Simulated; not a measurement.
# What the image correction does: Li_i in Li₂O

A Li interstitial, placed in a void with 8 neighbours (Li_i) in Li₂O (Fm3̄m), in a supercell of 81 atoms. The total energies were computed with PBEsol. The same total energies are turned into formation energies twice: with the image charges screened by the host's static dielectric constant, and with no screening of the image charge.

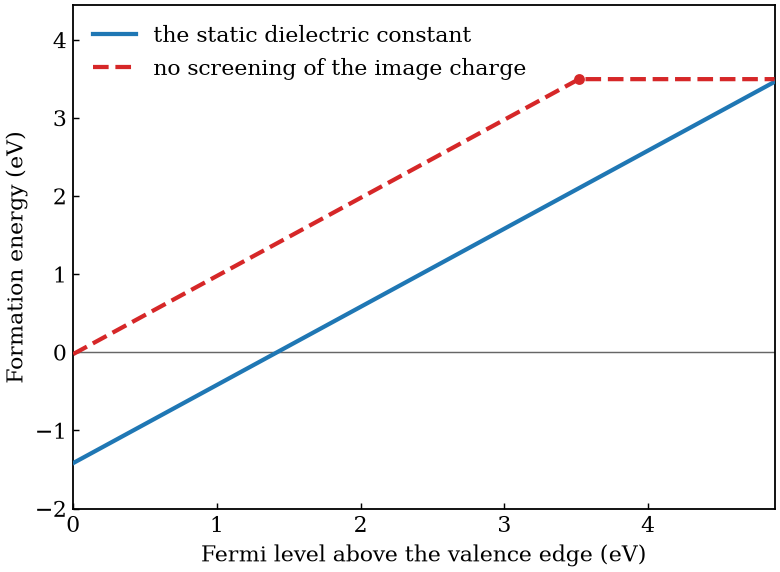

| charge state | static dielectric constant (eV) | no screening of the image charge (eV) | difference (eV) |
| --- | --- | --- | --- |
| +1 | −1.42 | −0.02 | 1.40 |
| 0 | 3.50 | 3.50 | 0.00 |

The image correction then takes the full Coulomb energy of point charges in vacuum; the state +1 shifts up by 1.40 eV, while the neutral one stays. The lowest states through the gap then read +1 → 0 in place of +1. Energies are for the Fermi level at the valence edge, with pure elements as references.

Measured cost of this study's runs, whether or not they are used above, all on 4 threads of Arm Neoverse V2, shared host:

| run | level | formula | atoms | charge | k-mesh | cutoff | runs | wall time |
| --- | --- | --- | --- | --- | --- | --- | --- | --- |
| relaxation of atoms | PBEsol | Li55O27 | 82 | -1 | 1×1×1 | 420 eV | 1 | 98 s |
| relaxation of atoms | PBEsol, spin-polarised | Li55O27 | 82 | 0 | 1×1×1 | 420 eV | 1 | 3.1 min |
| relaxation of atoms | PBEsol | Li55O27 | 82 | +1 | 1×1×1 | 420 eV | 1 | 33 s |
| relaxation of atoms | PBEsol, spin-polarised | Li55O27 | 82 | -1 | 1×1×1 | 420 eV | 1 | 2.4 min |
| relaxation of atoms and bands | PBEsol | Li2O | 3 | 0 | 3×3×3 | 420 eV | 1 | 0.87 s |
| SCF, from a saved state | PBEsol | Li55O27 | 82 | -1 | 2×2×2 | 420 eV | 1 | 60 s |
| SCF, from a saved state | PBEsol, spin-polarised | Li55O27 | 82 | 0 | 2×2×2 | 420 eV | 3 | 90 to 94 s each |
| SCF and fields at the nuclei, from a saved state | PBEsol, spin-polarised | Li55O27 | 82 | 0 | 2×2×2 | 420 eV | 1 | 2.2 min |
| SCF, from a saved state | PBEsol | Li55O27 | 82 | +1 | 2×2×2 | 420 eV | 1 | 56 s |
| SCF and fields at the nuclei, from a saved state | PBEsol, spin-polarised | Li55O27 | 82 | -1 | 2×2×2 | 420 eV | 1 | 2.2 min |
| SCF and bands | PBEsol | Li2O | 3 | 0 | 6×6×6 | 420 eV | 1 | 0.83 s |
| place-levels (post-processing) | PBEsol | Li55O27 | 82 | 0 | – | – | 1 | 0.44 s |
| place-levels (post-processing) (altered settings) | PBEsol | Li55O27 | 82 | 0 | – | – | 1 | 0.43 s |

Each time is that of one step. Some steps read the files of earlier runs, which need not all be listed here.
